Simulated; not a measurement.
# Bands of WS₂ along high-symmetry lines

Two layers of WS₂, a = 3.153 Å in the plane. These bands were taken from a PBE calculation with spin–orbit coupling by the program (a plane-wave cutoff of 600 eV and 18 × 18 × 1 k-points). Dots are the computed points. Zero is the top of the valence band.

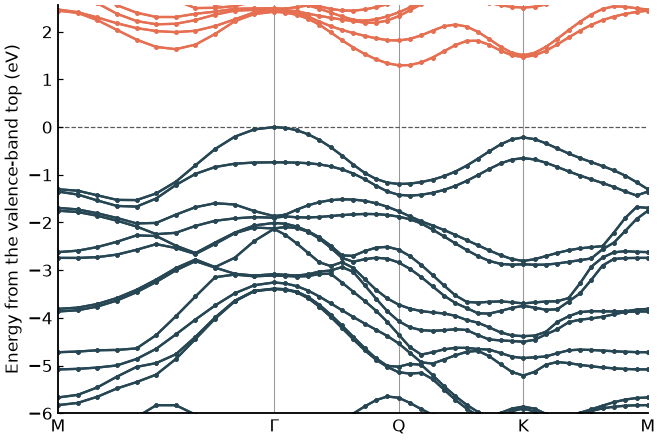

On the lines shown, the highest filled state is at Γ, the lowest empty one at Q. The gap between them is 1.29 eV and indirect; the smallest vertical gap is 1.69 eV, at K. PBE as a rule gives too small a gap, so the measured one is probably larger.

Run time: 1.8 min on 4 threads of AMD EPYC 7B13 (Zen 3), shared host (SCF and bands, PBE+D3(BJ), spin-orbit, WS2, 6 atoms, k-mesh 18×18×1, cutoff 600 eV).
